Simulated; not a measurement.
**A series of single points on ZrN**

System: ZrN (Fm-3m, 2 atoms in the cell).
Method: DFT PBE, scalar-relativistic, plane waves, PAW, PAW set soft_1, spin-polarised.

The 9 runs differ only in the geometry, by an even scaling of the cell at fixed fractional positions. The total moment is held fixed by the input. The structure derives from an entry of the Crystallography Open Database.

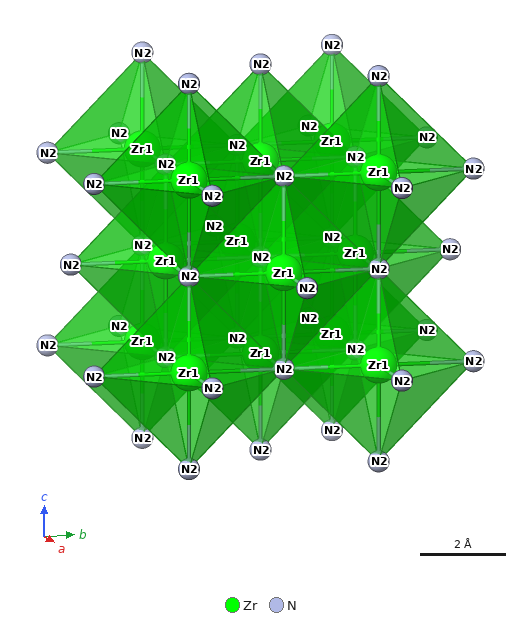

Figure 1. The structure of run 5 (polyhedral view of the cell 4 times as large as that of the calculation, set on its symmetry axes, seen slightly off an axis; polyhedra are completed across the faces of the cell; atoms are numbered from 1 in the order of the input). An atom can appear more than once, as a periodic image.

## Input of run 5
```yaml
crystal:
  lattice:
    - [0.0, 2.2975147126, 2.2975147126]
    - [2.2975147126, 0.0, 2.2975147126]
    - [2.2975147126, 2.2975147126, 0.0]
  atoms:
    - { symbol: Zr, position: [0.0, 0.0, 0.0], spin: 0.2 }
    - { symbol: "N", position: [0.5, 0.5, 0.5] }
basis:
  ecutwfc: 520.0
kpoints:
  mp_grid: { grid: [18, 18, 18] }
hamiltonian:
  xc: pbe
  pseudopotentials: { kind: paw, paw: { folder: soft_1 } }
scf:
  occupations: { method: gaussian, width: 0.15 }
  lower_state_search: "off"
output:
  forces: true
  stress: true
  eigenvalues: true
  populations: true
magnetization:
  spin_polarized: true
  initial_magnetization: 0.2
  spin_locking: { lock_magnetization: hard }
```

Command:
```bash
dft run input.yaml --threads 2 --pin off --max-ram 4096MiB --backend cpu --events-out ev --progress --plain --runs-dir out
```

Lattice vectors (Å) and fractional positions of run 5:
```
   0.000000    2.297515    2.297515
   2.297515    0.000000    2.297515
   2.297515    2.297515    0.000000
Zr  0.000000  0.000000  0.000000
N   0.500000  0.500000  0.500000
```

Run 3 differs from it as follows:
```diff
-    - [0.0, 2.2975147126, 2.2975147126]
-    - [2.2975147126, 0.0, 2.2975147126]
-    - [2.2975147126, 2.2975147126, 0.0]
+    - [0.0, 2.2506171147, 2.2506171147]
+    - [2.2506171147, 0.0, 2.2506171147]
+    - [2.2506171147, 2.2506171147, 0.0]
```

## Results, with one run withheld

| run | volume per atom (Å³) | free energy per atom, from the lowest run given (meV) | pressure (GPa) |
| --- | --- | --- | --- |
| 1 | 10.672 | 172.36 | 42.16 |
| 2 | 11.036 | 91.89 | 29.03 |
| 3 | 11.400 | ? | ? |
| 4 | 11.764 | 9.49 | 8.34 |
| 5 | 12.128 | 0.00 | 0.24 |
| 6 | 12.491 | 7.49 | −6.66 |
| 7 | 12.855 | 29.51 | −12.56 |
| 8 | 13.219 | 63.90 | −17.58 |
| 9 | 13.583 | 108.82 | −21.85 |

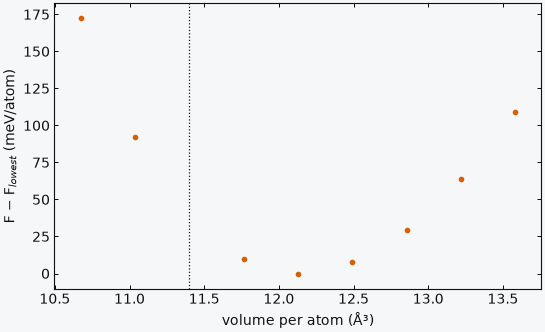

Figure 2. Free energy per atom of the runs given; the dotted line marks run 3.

What should run 3 give?

A cubic polynomial in V^(−2/3) (the Birch–Murnaghan form), fitted to the 8 runs given, misses them by at most 0.03 meV per atom. With x = V^(−2/3) − 0.18917 Å⁻², it reads F = 0.020755 − 179.34 x + 5.8938e+05 x² + 4.8685e+05 x³ (meV per atom). At run 3 it gives 38.95 meV per atom, and the run itself gives 38.97. The slope of the fit gives a pressure −dF/dV of 17.85 GPa there, and the run prints 17.86 GPa. The fit has its minimum at 12.139 Å³ per atom, where V d²F/dV² gives 248 GPa: the bulk modulus at this level, since symmetry fixes the shape and the positions.

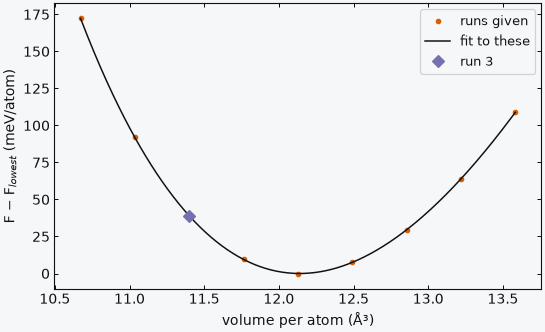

Figure 3. The fit and the withheld run.

## Output, shortened to warnings, some set-up lines, iterations and results (run 3)
```
Warning: output.stress: scf.convergence.dr2_threshold = 1e-7 eV (the SCF's general default) is looser than the 2e-10 eV advised for a printed stress (1e-10 eV for each atom of the cell: 2). What an SCF threshold leaves in a stress goes as its square root, and in the free energy as the threshold itself, and one threshold admits the most on a small cell: of the crystals measured, under no hybrid …
Basis set: ecut = 520 eV, 609 PW (Γ), exchange–correlation on 48×48×48 points (8 copies of the dense FFT grid, shifted against one another)
Symmetry: 48 space group operations
k-points: 195 of 5832
Initial density: superposition of atomic densities (chi_scale 0.1, normalization cell, long waves kept (reshape's long-wave potential 0.00 eV rms))
[...]
SCF iter   1: F=—  HF=-4571.361908 eV  |F-HF|=—  |Δ(HF+E_count)|=         —  Δρ=2.63e-2 (↑2.63e-2 ↓2.55e-2)  dr2=7.29e-1  dr2_m=6.38e-3  M=0.200 μB ∫|m|=0.200 μB  β_m=0.30  …
SCF iter   2: F=—  HF=-4571.259443 eV  |F-HF|=—  |Δ(HF+E_count)|=   1.02e-1  Δρ=1.64e-2 (↑1.57e-2 ↓1.64e-2)  dr2=2.15e-1  dr2_m=3.34e-3  M=0.200 μB ∫|m|=0.200 μB  β_m=0.47  …
SCF iter   3: F=—  HF=-4571.239948 eV  |F-HF|=—  |Δ(HF+E_count)|=   1.95e-2  Δρ=6.25e-3 (↑5.61e-3 ↓6.25e-3)  dr2=1.80e-2  dr2_m=4.15e-4  M=0.200 μB ∫|m|=0.200 μB  β_m=0.62  …
SCF iter   4: F=—  HF=-4571.240215 eV  |F-HF|=—  |Δ(HF+E_count)|=   2.67e-4  Δρ=4.25e-4 (↑3.90e-4 ↓4.25e-4)  dr2=8.78e-5  dr2_m=7.23e-7  M=0.200 μB ∫|m|=0.200 μB  β_m=0.67  …
SCF iter   5: F=—  HF=-4571.240276 eV  |F-HF|=—  |Δ(HF+E_count)|=   6.09e-5  Δρ=1.09e-4 (↑1.09e-4 ↓9.55e-5)  dr2=3.10e-6  dr2_m=1.51e-7  M=0.200 μB ∫|m|=0.200 μB  β_m=0.72  …
SCF iter   6: F=-4571.240279 eV  HF=-4571.240279 eV  |F-HF|=3.54e-8  |Δ(HF+E_count)|=   3.29e-6  Δρ=1.58e-5 (↑1.58e-5 ↓1.08e-5)  dr2=3.39e-8  dr2_m=1.22e-8  M=0.200 μB …
SCF iter   7: F=-4571.240279 eV  HF=-4571.240279 eV  |F-HF|=5.98e-9  |Δ(HF+E_count)|=   5.06e-8  Δρ=4.40e-6 (↑4.01e-6 ↓4.40e-6)  dr2=1.07e-8  dr2_m=1.24e-9  M=0.200 μB …
SCF iter   8: F=-4571.240279 eV  HF=-4571.240279 eV  |F-HF|=1.46e-10  |Δ(HF+E_count)|=   1.34e-9  Δρ=1.42e-6 (↑1.22e-6 ↓1.42e-6)  dr2=6.28e-10  dr2_m=1.66e-10  M=0.200 μB …
SCF iter   9: F=-4571.240279 eV  HF=-4571.240279 eV  |F-HF|=1.00e-11  |Δ(HF+E_count)|=  3.27e-10  Δρ=3.18e-7 (↑1.84e-7 ↓3.18e-7)  dr2=2.59e-11  dr2_m=7.59e-12  M=0.200 μB …
SCF 1 converged in 9 iterations: F = -4571.240279 eV  dr2 = 2.59e-11
SCF converged after 9 iterations
Stability checked in part: among states of this total moment the steps that led to this state did not find it unstable. No probe was made; neither looks for a lower state of another moment (fixed_total_moment; see scf.lower_state_search)
Magnetization: 0.2000 μB (8.6000 up, 8.4000 down)
Absolute magnetization: 0.2001 μB (∫|ρ↑−ρ↓|, with the PAW one-centre terms)
Spin contamination: 0.0001 ħ² per cell (⟨S²⟩ above its minimum at these occupations)
Per-site moments (μB) at R_I (Å): [(0.06976320905092438, 0.92837955981375), (0.02934287215698229, 0.92837955981375)]
Free energy (F): -4571.240279 eV
Harris-Foulkes:  -4571.240279 eV  (|F-HF|=1.00e-11)
Internal energy: -4571.234016 eV  (E = F + TS)
E sigma→0 (E₀):  -4571.237148 eV
Entropy (-TS):   -0.006263 eV (-3.132 meV/atom)
Fermi energy:    18.711621 (↑ 18.952474, ↓ 18.470769) eV
--- Per-component energies (eV) ---
  E_band       = -8.751658
  E_kinetic    = 451.771181
  E_local      = -555.598611  (includes V_loc(G=0)·N_el)
  E_nonlocal   = 108.716015
  E_hartree    = 181.851949
  E_xc         = -217.576317
  E_vxc        = -262.809396  (∫ρ·V_xc dr)
  E_paw        = -3091.855743  (= ΣΔE_a)
  E_vpaw       = -114.534709  (= ΣTr[D̂ρ^β])
  E_aug_tail   = -0.000041  (compensation charges beyond the density's cutoff)
  E_ewald      = -1448.542449
  E_smearing   = -0.006263  (= −TS)
  E_closure    = -0.000000  (closes the sum)
  Σ components = -4571.240279   (vs F -4571.240279, Δ=0.00e0)
--- Forces (eV/Å), atoms counted from 1 ---
  atom   1  Zr    -0.00000000     0.00000000     0.00000000
  atom   2  N      0.00000000    -0.00000000     0.00000000
  max |Σ_I F_I| component: 1.19e-29 eV/Å
--- Stress (GPa, compression-positive) ---
       17.857462      -0.000000      -0.000000
        0.000000      17.857462      -0.000000
       -0.000000       0.000000      17.857462
  P = ⅓ Tr σ = 17.8575 GPa (178.575 kbar)
--- Löwdin populations: 2 sites ---
  site symbol       q [e]    m [muB]
     0     Zr     11.2470     0.1660
     1      N      5.6926     0.0292
  spilling = 0.003553 (of n_electrons = 17.000000)
```

Warnings of the run: the SCF threshold is looser than advised for the printed stress.

Timing: 9 timed runs behind this (PBE single point; inputs of 2 atoms) needed 11 to 15 s of wall time each (median 12 s), on 2 threads of Arm Neoverse N1. The hosts were shared, and the program was a development build.
